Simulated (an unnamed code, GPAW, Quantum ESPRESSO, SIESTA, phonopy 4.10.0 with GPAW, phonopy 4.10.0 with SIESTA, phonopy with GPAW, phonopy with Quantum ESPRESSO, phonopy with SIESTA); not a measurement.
# TiH (Fm-3m): bases and programs for finite displacements, part 2 of 2

Aim: the phonons of TiH (Fm-3m) from the forces of several programs and bases.

Quantum ESPRESSO 7.5; DFT LDA, plane waves, GBRV ultrasoft pseudopotentials (first level; the others are named where they enter).

So far, highest frequency (cm⁻¹): step 8 (from forces to phonons, GPAW LDA (own cell)) 969.

### Step 9. The two compared: Quantum ESPRESSO LDA GBRV ultrasoft 40 (own cell) and GPAW LDA 650 (own cell)

Modes are matched by rank at each shared wavevector, so modes of unlike symmetry can be paired where their order differs.

Numbers from this step:

| Quantity | Value |
| --- | --- |
| root-mean-square difference | 2.22 cm⁻¹ |
| largest difference | 3.09 cm⁻¹ |
| root-mean-square difference on the path | 2 cm⁻¹ |
| largest difference on the path | 3.1 cm⁻¹ |

The 12 of 15 modes that differ most. Frequencies side by side:

```csv
q (reciprocal lattice),mode,Quantum ESPRESSO LDA GBRV ultrasoft 40 (own cell) (cm⁻¹),GPAW LDA 650 (own cell) (cm⁻¹)
0 0 0,4,956.7,953.6
0 0 0,5,956.7,953.6
0 0 0,6,956.7,953.6
-0.5 0 0,4,900.5,899.1
-0.5 0 0,5,969.4,967
-0.5 0 0,6,969.4,967
-0.5 -0.5 0,1,212.4,211.3
-0.5 -0.5 0,2,212.4,211.3
-0.5 -0.5 0,3,226.9,225.8
-0.5 -0.5 0,4,953.3,950.3
-0.5 -0.5 0,5,953.3,950.3
-0.5 -0.5 0,6,963.8,960.7
```

Lines: Quantum ESPRESSO LDA GBRV ultrasoft 40 (own cell). The phonon branches at the labelled points (cm⁻¹):

```
point  branch 1  branch 2  branch 3  branch 4  branch 5  branch 6
    Γ         0         0         0       957       957       957
    X       212       212       227       953       953       964
    U       192       227       250       940       959       963
    K       192       227       250       940       959       963
    Γ         0         0         0       957       957       957
    L       157       157       320       900       969       969
    W       225       226       226       950       957       957
    X       212       212       227       953       953       964
```

The same for GPAW LDA 650 (own cell):

```
point  branch 1  branch 2  branch 3  branch 4  branch 5  branch 6
    Γ         0         0         0       954       954       954
    X       211       211       226       950       950       961
    U       191       226       249       938       956       960
    K       191       226       249       938       956       960
    Γ         0         0         0       954       954       954
    L       157       157       319       899       967       967
    W       224       225       225       947       954       954
    X       211       211       226       950       950       961
```

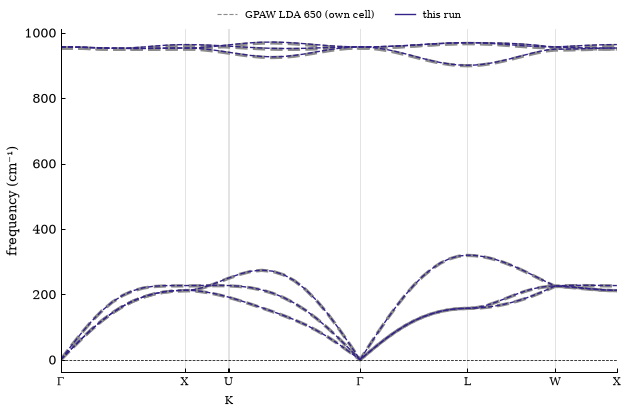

Phonon branches along the path; dashed: GPAW LDA 650 (own cell).

Differences on the mesh leave out the acoustic modes at Γ and count each listed wavevector once.

The largest difference on the solved modes is 3.1 cm⁻¹, 0.32 % of the first level's highest frequency, between 957 and 954 cm⁻¹ as paired by rank.

### Step 10. Displaced cells, SIESTA LDA DZP

Strictly confined atomic orbitals (DZP) keep the basis small; forces then carry an error of the basis and a ripple from the real-space grid.

This step: DFT LDA, numerical atomic orbitals (DZP), PseudoDojo norm-conserving pseudopotentials converted to PSML (SIESTA 5.4.2).

The input, forces.py:

```python
import os
import numpy as np
from ase.io import read, write
from ase.units import Rydberg
from ase.calculators.siesta import Siesta
from ase.calculators.siesta.parameters import Species
from glob import glob

def calculator(label):
    return Siesta(label='siesta', directory=label, command='mpirun -n 4 siesta < PREFIX.fdf > PREFIX.out', xc='PW92', basis_set='DZP',
                  energy_shift=0.005 * Rydberg, mesh_cutoff=800 * Rydberg, spin='non-polarized', pseudo_path=os.path.abspath('pseudo'), symlink_pseudos=True,
                  species=[Species(symbol=e, basis_set='DZP', pseudopotential=e + '.psml') for e in ['Ti', 'H']],
                  fdf_arguments={'kgrid.MonkhorstPack': ['8 0 0 0.0', '0 8 0 0.0', '0 0 8 0.0'], 'SCF.DM.Tolerance': 1e-6, 'MaxSCFIterations': 200, 'SCF.MustConverge': True,
                                 'ElectronicTemperature': '0.1 eV', 'SCF.Mixer.Weight': 0.2, 'SCF.Mixer.History': 8, 'Diag.ParallelOverK': True,
                                 'Grid.CellSampling': ['0.5 0.5 0.0', '0.5 0.0 0.5', '0.0 0.5 0.5']})

forces = []
for name in sorted(glob('POSCAR-*')):
    atoms = read(name, format='vasp')
    atoms.calc = calculator(name.replace('POSCAR', 'disp'))
    forces.append(atoms.get_forces())
    print(name, 'energy', round(atoms.get_potential_energy(), 6), 'eV  largest force', round(float(abs(forces[-1]).max()), 5), 'eV/A', flush=True)
np.save('forces.npy', np.array(forces))
```

The input, POSCAR:

```
Ti H 
 1.0000000000000000
    -2.0528824999999999    0.0000000000000000    2.0528824999999999
     0.0000000000000000    2.0528824999999995    2.0528824999999995
    -2.0528824999999999    2.0528824999999999    0.0000000000000000
 Ti  H  
   1   1
Direct
 -0.0000000000000000  0.0000000000000000 -0.0000000000000000
  0.5000000000000000  0.5000000000000001  0.5000000000000000
```

The input, displace.py:

```python
import phonopy
from phonopy.interface.calculator import read_crystal_structure, write_supercells_with_displacements

cell, info = read_crystal_structure('POSCAR', interface_mode='vasp')
ph = phonopy.Phonopy(cell, supercell_matrix=[2, 2, 2], primitive_matrix='P')
ph.generate_displacements(distance=0.03)
write_supercells_with_displacements('vasp', ph.supercell, ph.supercells_with_displacements)
ph.save('phonopy_disp.yaml')
print(len(ph.supercells_with_displacements), 'displaced supercells of', len(ph.supercell), 'atoms')
```

Run with:

```sh
$ python displace.py
$ python forces.py
```

The program printed:

```text
POSCAR-001 energy -13047.832353 eV  largest force 0.18283 eV/A
POSCAR-002 energy -13047.834692 eV  largest force 0.07376 eV/A
```

Numbers from this step:

| Item | Value |
| --- | --- |
| net force left over, by displaced cell | 6.00e-5, 3.00e-5 eV/Å |

The largest force components lie between 0.074 and 0.18 eV/Å.

### Step 11. Force constants by phonopy, SIESTA LDA DZP

The input, phonons.py:

```python
import numpy as np
import phonopy

ph = phonopy.load('phonopy_disp.yaml', produce_fc=False, is_nac=False)
f = np.load('forces.npy')
ph.forces = f - f.mean(axis=1, keepdims=True)
ph.produce_force_constants()
ph.symmetrize_force_constants()
ph.run_mesh([2, 2, 2], is_gamma_center=True)
for q, w, x in zip(ph.mesh.qpoints, ph.mesh.weights, ph.mesh.frequencies):
    print('q', np.round(q, 4), 'weight', w, 'THz', np.round(x, 3))
ph.run_mesh([15, 15, 15], is_gamma_center=True)
ph.run_thermal_properties(temperatures=[100, 300], cutoff_frequency=0.05)
for t, F, S, C in zip(*ph.thermal_properties.thermal_properties):
    print(f'T {t:.0f} K  F {F:.3f} kJ/mol  S {S:.3f} J/K/mol  Cv {C:.3f} J/K/mol')
```

Run with:

```sh
$ python phonons.py
```

The program printed:

```text
q [0. 0. 0.] weight 1 THz [ 0.     0.     0.    29.193 29.193 29.193]
q [-0.5  0.   0. ] weight 4 THz [ 4.929  4.929  9.673 27.654 29.538 29.538]
q [-0.5 -0.5  0. ] weight 3 THz [ 6.523  6.523  7.014 29.144 29.144 29.599]
T 100 K  F 20.935 kJ/mol  S 6.313 J/K/mol  Cv 12.755 J/K/mol
T 300 K  F 17.325 kJ/mol  S 28.462 J/K/mol  Cv 28.154 J/K/mol
```

Numbers from this step:

```
highest optical zone-centre mode (no LO-TO term)                   : 973.8 cm⁻¹
lowest optical zone-centre mode                                    : 973.8 cm⁻¹
lowest mode on the q mesh (acoustic ones at the zone centre apart) : 164.4 cm⁻¹
```

No LO-TO term; unit eigenvectors of the mass-weighted matrix. The modes at Γ (shares of kinetic energy by element, %):

```
mode  frequency (cm⁻¹)  symmetry  Ti %  H %
   1               0.0       T1u    98    2
   2               0.0       T1u    98    2
   3               0.0       T1u    98    2
   4             973.8       T1u     2   98
   5             973.8       T1u     2   98
   6             973.8       T1u     2   98
```

Frequencies (cm⁻¹) at each irreducible wavevector; negative means imaginary. Frequencies by wavevector:

```
q (fractions)  star  mode 1  mode 2  mode 3  mode 4  mode 5  mode 6
        0 0 0     1       0       0       0   973.8   973.8   973.8
     -0.5 0 0     4   164.4   164.4   322.7   922.4   985.3   985.3
  -0.5 -0.5 0     3   217.6   217.6     234   972.1   972.1   987.3
```

The top of the spectrum, reached at another wavevector, goes from 972 cm⁻¹ in the first level to 988 cm⁻¹ in the same cell.

### Step 12. Side by side: Quantum ESPRESSO LDA GBRV ultrasoft 40 (own cell) and SIESTA LDA DZP

Modes are paired by rank here, not by symmetry.

Numbers from this step:

* root-mean-square difference: 14.91 cm⁻¹
* largest difference: 23.53 cm⁻¹
* root-mean-square difference on the path: 13.9 cm⁻¹
* largest difference on the path: 23.6 cm⁻¹

The 12 of 15 modes that differ most. Frequencies side by side:

```
q (reciprocal lattice)  mode  Quantum ESPRESSO LDA GBRV ultrasoft 40 (own cell) (cm⁻¹)  SIESTA LDA DZP (cm⁻¹)
                 0 0 0     4                                                     956.7                  973.8
                 0 0 0     5                                                     956.7                  973.8
                 0 0 0     6                                                     956.7                  973.8
              -0.5 0 0     1                                                     157.3                  164.4
              -0.5 0 0     2                                                     157.3                  164.4
              -0.5 0 0     4                                                     900.5                  922.4
              -0.5 0 0     5                                                     969.4                  985.3
              -0.5 0 0     6                                                     969.4                  985.3
           -0.5 -0.5 0     3                                                     226.9                    234
           -0.5 -0.5 0     4                                                     953.3                  972.1
           -0.5 -0.5 0     5                                                     953.3                  972.1
           -0.5 -0.5 0     6                                                     963.8                  987.3
```

Lines: Quantum ESPRESSO LDA GBRV ultrasoft 40 (own cell). Phonon branches along the path, in cm⁻¹:

```
point  branch 1  branch 2  branch 3  branch 4  branch 5  branch 6
    Γ         0         0         0       957       957       957
    X       212       212       227       953       953       964
    U       192       227       250       940       959       963
    K       192       227       250       940       959       963
    Γ         0         0         0       957       957       957
    L       157       157       320       900       969       969
    W       225       226       226       950       957       957
    X       212       212       227       953       953       964
```

The same for SIESTA LDA DZP:

```csv
point,branch 1,branch 2,branch 3,branch 4,branch 5,branch 6
Γ,0,0,0,974,974,974
X,218,218,234,972,972,987
U,198,233,254,960,981,981
K,198,233,254,960,981,981
Γ,0,0,0,974,974,974
L,164,164,323,922,985,985
W,231,231,231,968,977,977
X,218,218,234,972,972,987
```

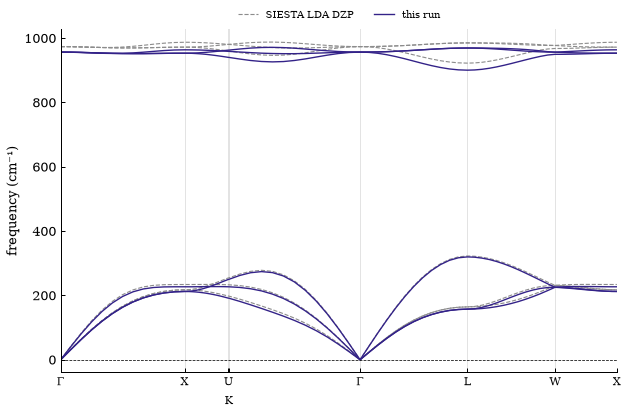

Phonon branches along the path; dashed: SIESTA LDA DZP.

Differences on the mesh leave out the acoustic modes at Γ and count each listed wavevector once.

The largest difference on the solved modes is 23.5 cm⁻¹, 2.4 % of the first level's highest frequency, between 964 and 987 cm⁻¹ as paired by rank.

### Step 13. All levels side by side

Results are set side by side.

No LO-TO term in any row. Ladder, by row:

```
                                            level  volume (Å³/atom)  highest (cm⁻¹)  mean of the real modes (cm⁻¹)  deepest imaginary point, path included (cm⁻¹; 0: none)  zero-point energy (eV/cell)  supercell
Quantum ESPRESSO LDA GBRV ultrasoft 40 (own cell)             8.652           971.5                          576.5                                                       0                       0.2144      2x2x2
                          GPAW LDA 650 (own cell)             8.672           968.8                          574.9                                                       0                       0.2138      2x2x2
                                   SIESTA LDA DZP             8.652           987.9                          588.4                                                       0                       0.2188      2x2x2
```

The highest mode spans 968.8 to 987.9 cm⁻¹ over the rows.

### Step 14. Results

- space group after relaxation: Fm-3m
- highest optical zone-centre mode (no LO-TO term) (first level): 956.7 cm⁻¹
- lowest mode on the q mesh (acoustic ones at the zone centre apart) (first level): 157.3 cm⁻¹
- highest frequency, Quantum ESPRESSO LDA GBRV ultrasoft 40 (own cell): 971.5 cm⁻¹
- highest frequency, GPAW LDA 650 (own cell): 968.8 cm⁻¹
- highest frequency, SIESTA LDA DZP: 987.9 cm⁻¹

In words: In the first level's cell, SIESTA LDA DZP misses Quantum ESPRESSO LDA GBRV ultrasoft 40 by 1.5 % of its highest frequency (root mean square). Each in its own relaxed cell, GPAW LDA 650 misses Quantum ESPRESSO LDA GBRV ultrasoft 40 by 0.23 % of its highest frequency (root mean square). With Quantum ESPRESSO LDA, TiH is stable on the wavevectors solved, and its spectrum reaches 972 cm⁻¹. GPAW LDA 650 (own cell) and SIESTA LDA DZP stand 1.8 % apart by the same measure. Where modes are paired by rank, a crossing of modes can hide larger changes than these shares show. These are harmonic frequencies at zero temperature: anharmonic shifts and linewidths and thermal expansion are left out. In a metal the frequencies hang on the k mesh and the smearing, most of all near Kohn anomalies. The runs are without spin polarisation, although the cell has an odd electron count or an open d or f shell, so a magnetic state was not tested. The unnamed code's run uses PAW files made for PBE under another functional. The q mesh stands for a supercell only 5.8 Å across, so branches between the solved wavevectors are rough. The structure comes from a database and need not be the phase that is stable at ambient conditions. The electrons are smeared by 0.1 eV in the forces, which acts like an electron temperature; in a metal or semimetal, modes can move by several per cent with it and with the k mesh.

[Host names and launcher messages were left out of these logs when they were recorded.]

[Logs are printed without paths, hosts, clocks, repeated set-up lines and the standing remarks that a program may print on its own settings, such as how far it seeks lower states.]

[Hosts, paths, dates, database ids (printed as entryN), source tags and the programs' standing remarks are cut or masked in the printed files.]
